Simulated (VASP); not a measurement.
# Electronic density of states of LaCu₃Ru₄O₁₂

LaCu₃Ru₄O₁₂ (space group Im3̄, No. 204), a = 7.461 Å. Computed with r²SCAN in VASP (6 × 6 × 6 k-points). The curves are smoothed (Gaussian, σ = 0.1 eV). Projections count the spheres around the atoms, so they don't add up to the total; percentages are shares of the projected part. Zero is the Fermi level.

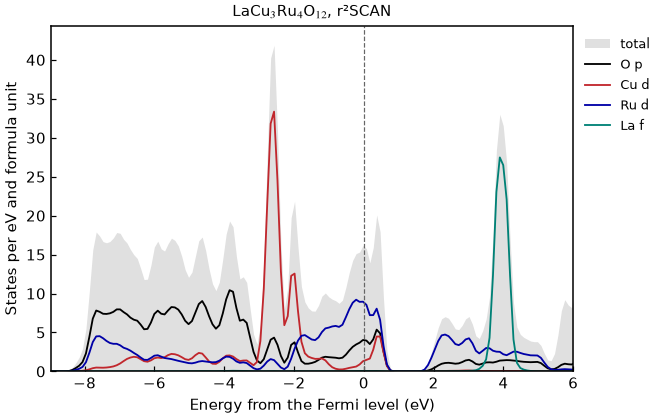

At the Fermi level lie 16 states per eV and formula unit, mostly Ru d (63 %) with O p (27 %). That is read off the smoothed curve; the run's unsmoothed value, 19, hangs more on the mesh. From the Fermi level filled states run without a break down to −8.4 eV; the lowest 1 eV of this range is a mix of O p (57 %) and Ru d (32 %). The highest peak of filled states in the plot, at about −2.6 eV, is mainly Cu d (84 %) with O p (11 %).

Empty 4f states come out too low at this level. The structure is taken as given: this run doesn't tell whether it is the form that the compound takes at room conditions.

The run (VASP, SCF and DOS, r2SCAN, LaCu3Ru4O12, 20 atoms, k-mesh 6×6×6, cutoff 520 eV) took 17 min on 8 MPI ranks of AMD EPYC 7R43 (Zen 3), shared host.
